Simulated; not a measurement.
# F_C (+1) in a 54-atom cell of SiC (F-43m), part 2 of 2

How does the lattice of SiC (F-43m) respond to F_C at charge +1, and which states lie at the filling edge? The model is a cell of 54 host atoms with 1 C taken out and 1 F put in.

Plane-wave PAW DFT, r2SCAN; relaxation and single points of a defect supercell at fixed charge in a uniform background.

So far: The structure; Relaxing the atoms, r2SCAN.

## Step 3: Single point

Level of this step: plane-wave PAW DFT, r2SCAN; single point of a charged defect supercell on the structure relaxed with r2SCAN; PAW set soft_1.

This run also reports how far each state near the gap is spread.

qp1.point/input.yaml reads:

```yaml
crystal:
  checkpoint: "../qp1.relax.run"
  host: checkpoint
total_charge: 1
basis:
  ecutwfc: 500
  xc_grid: 2
hamiltonian:
  xc: r2scan
  pseudopotentials: { kind: paw, paw: { folder: soft_1 } }
kpoints:
  mp_grid: { grid: [2, 2, 2], shift: [0.5, 0.5, 0.5] }
scf:
  occupations: { method: fixed }
  max_iter: 60
output:
  forces: true
  eigenvalues: true
  charged_corrections:
    epsilon: 7.06
    static_epsilon: 10.43
    defect_position: [0.416667, 0.416667, 0.416667]
  eigenstates: { localisation: true }
  populations: true
  band_densities: [{ bands: [v1, v1] }, { bands: [c1, c1] }]
  write_density: true
  write_potential: true
  volumetric_format: npy
checkpoint:
  read: "../qp1.relax.run"
  write: "../qp1.point.run"
  compress: false
  write_wavefunctions: false
  write_every: 100000
```

On the command line:

```
$ dft run input.yaml --threads 4 --pin off --max-ram 7536MiB --backend cpu --events-out ev --progress --plain --runs-dir out
```

Numbers of over 12 decimals in the logs are rounded to 6 here.

The log of the run:

```text
[...]
crystal.checkpoint: the structure is that of <dir>, a `relax` run, at its step 15: its result, under r2scan at a charge of 1 e; 54 atoms read, 0 with a starting moment; crystal.structure_sha256 for this input is
[...]
Crystal: 54 atoms, lattice volume = 558.142 Å³
Basis set: ecut = 500 eV, 14163 PW (Γ), exchange–correlation on 144×144×144 points (8 copies of the dense FFT grid, shifted against one another)
Bands: 163, of which v1, the nominal top of the filled ones, is band 109 counted from 1 (108 counted from 0)
Symmetry: 1 space group operations
[...]
k-points: 4 of 8 (time reversal used)
[...]
SCF iter   1: F=—  HF=-24630.737946 eV  |F-HF|=—  |Δ(HF+E_count)|=         —  Δρ=1.16e-6  dr2=4.84e-9  dr2_τ=2.66e-10  ethr=7.03e-12  ⟨swp⟩=3.0  Hψ=1526  notcnv=0
[...]
SCF iter   2: F=-24630.737946 eV  HF=-24630.737946 eV  |F-HF|=1.40e-9  |Δ(HF+E_count)|=   2.31e-9  Δρ=7.11e-7  dr2=2.03e-9  dr2_τ=9.10e-11  ethr=2.22e-12  ⟨swp⟩=7.0  Hψ=3141  notcnv=0
SCF 1 converged in 2 iterations: F = -24630.737946 eV  dr2 = 2.03e-9
[...]
SCF converged after 2 iterations
Free energy (F): -24630.737946 eV
[...]
Internal energy: -24630.737946 eV  (E = F + TS)
E sigma→0 (E₀):  -24630.737946 eV
Fermi energy:    10.226516 eV
[...]
--- Forces (eV/Å), atoms counted from 1 ---
  atom   1  Si     0.00230858     0.00298820     0.00078709
  atom   2  C      0.00246680     0.00340815    -0.00639590
  [... 7 atoms left out ...]
  atom  10  C     -0.00054866     0.01031822     0.00697579
  [... 5 atoms left out ...]
  atom  16  C      0.00555920     0.00124464    -0.00267593
  [... 9 atoms left out ...]
  atom  26  C      0.01061528     0.01123125    -0.00610781
  atom  27  Si    -0.00389605    -0.00455913     0.00143553
  atom  28  F      0.01034654     0.00999335    -0.00313626
  atom  29  Si    -0.00434787    -0.00539619    -0.01221063
  atom  30  C     -0.01541782    -0.01485123     0.00500552
  [... 2 atoms left out ...]
  atom  33  Si    -0.01578986    -0.00775758     0.00994072
  [... 6 atoms left out ...]
  atom  40  C      0.00034207     0.00724729    -0.00144110
  [... 4 atoms left out ...]
  atom  45  Si    -0.00983023    -0.01744643     0.01047469
  [... 9 atoms left out ...]
  max |Σ_I F_I| component: 6.21e-3 eV/Å
--- Charged-cell corrections in eV (Makov–Payne, q = +1.000 e, ε = 7.060 of the electrons, 10.430 with the ions) ---
[...]
E_corr1          = +0.357746  (monopole, q²α_M/2εL)
  F Makov-Payne    = n/a  (the rows are of the electrons' constant alone; dft place-levels tells what screens the charge)
[...]
--- Band table (eV) ---
[...]
[... further k-points left out ...]
--- Löwdin populations: 54 sites ---
  site symbol       q [e]
     0     Si      2.9348
     1      C      4.9653
  [... 7 atoms left out ...]
     9      C      4.9761
  [... 5 atoms left out ...]
    15      C      4.9243
  [... 9 atoms left out ...]
    25      C      4.9502
    26     Si      2.7879
    27      F      7.4060
    28     Si      2.7875
    29      C      4.9509
  [... 2 atoms left out ...]
    32     Si      3.2273
  [... 6 atoms left out ...]
    39      C      4.9243
  [... 4 atoms left out ...]
    44     Si      3.2272
  [... 9 atoms left out ...]
  spilling = 0.010086 (of n_electrons = 218.000000)
--- Band densities, each state counted as filled ---
  window                                       electrons  max residual (eV)  cut levels
  bands: [v1, v1]                               2.000000             2.1e-9           0
  bands: [c1, c1]                               2.000000             5.6e-5           0
```

Wall time 23 s (4 threads of Intel Xeon Platinum 8259CL at 2.50GHz (Skylake/Cascade Lake), shared host); peak memory 2.4 GiB.

States next to the filling edge at the first k-point, on the run's own zero (eigenstates.tsv). The participation number counts the atoms that a state is spread over, of 54; bands count from 0.

| spin | band | energy (eV) | occupation | participation | largest share on | share |
| --- | --- | --- | --- | --- | --- | --- |
| both | 103 | 8.573 | 2.00 | 33.1 | C2 | 0.05 |
| both | 104 | 8.609 | 2.00 | 40.1 | C2 | 0.04 |
| both | 105 | 8.674 | 2.00 | 38.5 | C50 | 0.04 |
| both | 106 | 9.127 | 2.00 | 33.9 | C50 | 0.05 |
| both | 107 | 9.155 | 2.00 | 34.7 | C50 | 0.05 |
| both | 108 | 9.846 | 2.00 | 10.9 | Si33 | 0.18 |
| both | 109 | 12.025 | 0.00 | 41.1 | Si27 | 0.06 |
| both | 110 | 12.280 | 0.00 | 46.3 | Si45 | 0.04 |
| both | 111 | 12.334 | 0.00 | 46.1 | Si25 | 0.05 |
| both | 112 | 12.772 | 0.00 | 46.2 | Si27 | 0.06 |
| both | 113 | 12.831 | 0.00 | 28.4 | Si33 | 0.10 |

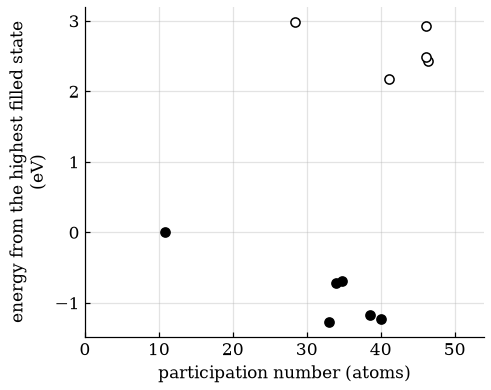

States next to the filling edge at the first k-point: energy against spread. Filled marks are occupied, open marks empty.

Under r2SCAN at the first k-point of a 2×2×2 shifted mesh, the highest filled state is spread over 11 of 54 atoms, and the lowest empty one, 2.18 eV above it, is spread over 41 of 54 atoms.

Löwdin populations of the atoms near the centre, and their excess over far atoms of the same element, which can also hold differences between inequivalent host sites (the log counts sites from 0):

| atom | distance from the centre (Å) | electrons | excess |
| --- | --- | --- | --- |
| F28 | 0.79 | 7.406 | - |
| Si33 | 1.96 | 3.227 | 0.295 |
| Si45 | 1.96 | 3.227 | 0.295 |
| Si27 | 2.13 | 2.788 | -0.144 |
| Si29 | 2.14 | 2.788 | -0.145 |
| C16 | 3.01 | 4.924 | -0.040 |
| C40 | 3.01 | 4.924 | -0.040 |
| C26 | 3.05 | 4.950 | -0.014 |

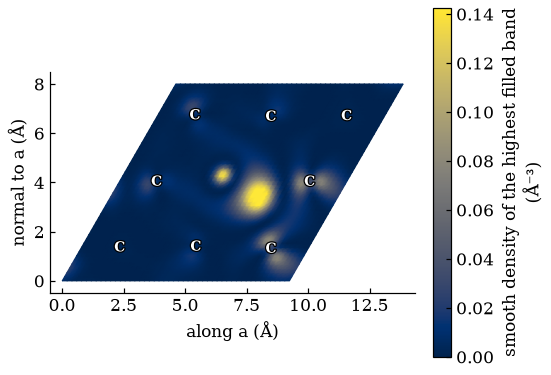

Smooth density of the highest filled band in the ac plane at fractional y = 0.417, through the centre, with atoms of C within 0.45 Å of it.

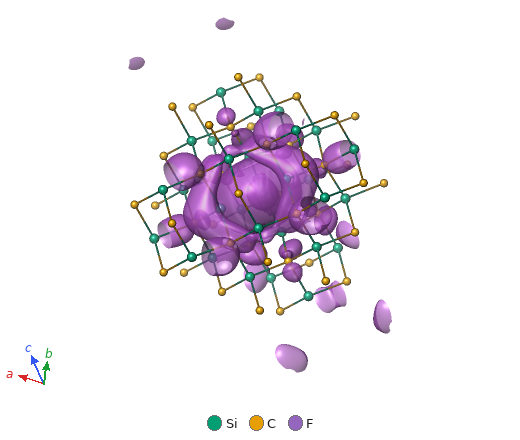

Surface of smooth density of the highest filled band = 0.0079 Å⁻³, which holds about 70 % of the integral of its size. Atoms within 5.5 Å of the centre are drawn.

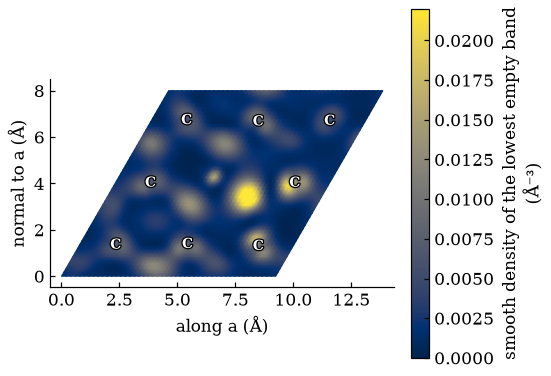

Smooth density of the lowest empty band in the ac plane at fractional y = 0.417, through the centre, with atoms of C within 0.45 Å of it.

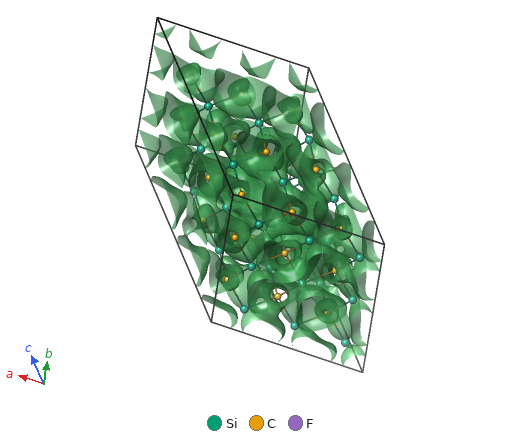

Surface of smooth density of the lowest empty band = 0.0036 Å⁻³, which holds about 70 % of the integral of its size.

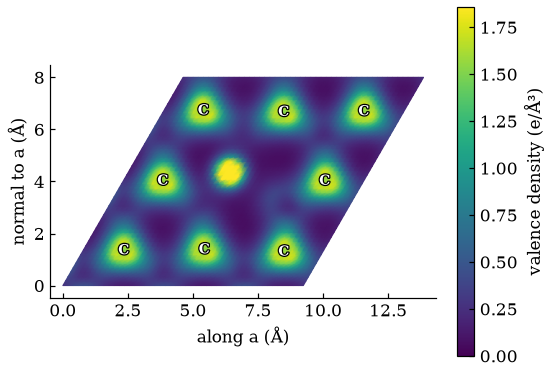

Valence density in the ac plane at fractional y = 0.417, through the centre, with atoms of C within 0.45 Å of it. It is the smooth field of the valence electrons, not physical close to the nuclei.

From the caveats of place-levels on the r2SCAN run of this state at a 2×2×2 shifted mesh, each cut to its opening words:

- charge +1: it parts from the run at its places by a charge that spreads by about 2.7 Å along one vector (1.3 Å or more is wide), by its potential at epsilon 7.06, taken [...]
- charge +1: its alignment with the host at atomic sites is doubtful: the mean over the far sites moves by -0.0919 eV from their farther parts to their nearer, more than [...]

## Step 4: Summary of results

```yaml
charge: +1
total_moment: none, the run has no spin polarisation
energy_gained_in_the_first_finished_relaxation_of_this_state_as_set_up: 5.13 eV, from the randomly displaced start
largest_displacement_from_the_ideal_sites: 0.79 Å
neighbours_of_f28: Si 1.78, Si 1.78, Si 2.54, Si 2.54, C 2.62, C 2.62, C 2.62, C 2.62 Å
move_of_f28_off_its_site: 0.79 Å
highest_filled_state_at_the_first_k_point: spread over 11 of 54 atoms
lowest_empty_state_at_the_first_k_point: 2.18 eV above it, spread over 41 of 54 atoms
```

**Reading.** At charge +1 the cell relaxes by 5.13 eV from its start (a figure that depends in part on that start) in its first finished relaxation; after the last one (r2SCAN) atoms stand up to 0.79 Å from the ideal sites; at the first k-point the highest filled state is spread over 11 of 54 atoms and the lowest empty one lies 2.18 eV above it. place-levels (r2SCAN) holds charge +1 at 0 μB, and puts (+2/+1) at 0.98 eV and (+1/0) at 1.77 eV (with band filling) above the valence top, with a gap of 1.71 eV. The energy fell by 5.131 eV from the randomly displaced start; against the sites as typed, F28 ends farthest off, by 0.79 Å, once the mean shift is taken out. F28 ends 0.79 Å from where it was put, so the defect's name tells the start alone. Against a neutral run at the same places, place-levels reads the difference in charge as wide (2.69 Å where it is widest against the cell, wide from 1.31 Å); the carrier so read can be that of either run. Limits: r2SCAN makes the gap too small and tends to spread out bound carriers.

[Logs are printed without paths, hosts, clocks, repeated set-up lines and the standing remarks that a program may print on its own settings, such as how far it seeks lower states.]

[Hosts, paths, dates, database ids (printed as entryN), source tags and the programs' standing remarks are cut or masked in the printed files.]

[A defect's name tells the site on which it was built; relaxed atoms can leave that site.]

[For some hosts the program warned that the k-mesh of the response run may be too coarse for force constants and the static dielectric constant; such warnings are not shown here.]
